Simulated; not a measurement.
# How phonons limit the conductivity of MgB₂

MgB₂, hexagonal, space group P6/mmm (No. 191), with a = 3.078 Å and c = 3.515 Å. Computed with PBE: phonons by linear response on 6 × 6 × 4 wavevectors and couplings interpolated to a 30 × 30 × 20 mesh, at the computed lattice constants.

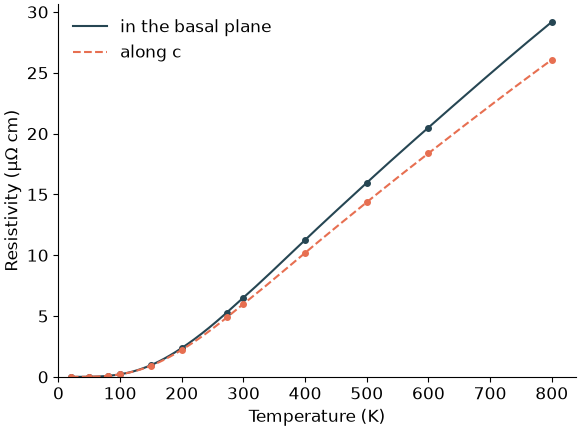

At 300 K scattering by phonons gives 6.52 μΩ cm in the basal plane and 5.99 μΩ cm along c. Between the two finest meshes of electron states the mean over directions at 300 K still changes by 3 %. Impurities, defects and surfaces, which add to the resistivity of a real sample, are left out.

Cost of the run (DFPT phonons and electron-phonon coupling, PBE, MgB2, 3 atoms, k-mesh 18×18×16, cutoff 420 eV, q-mesh 6×6×4, dense mesh 30×30×20): 2.9 min of wall time on 1 × NVIDIA GB200 (shared by up to 2 runs) with 16 threads of Arm Neoverse V2, shared host.
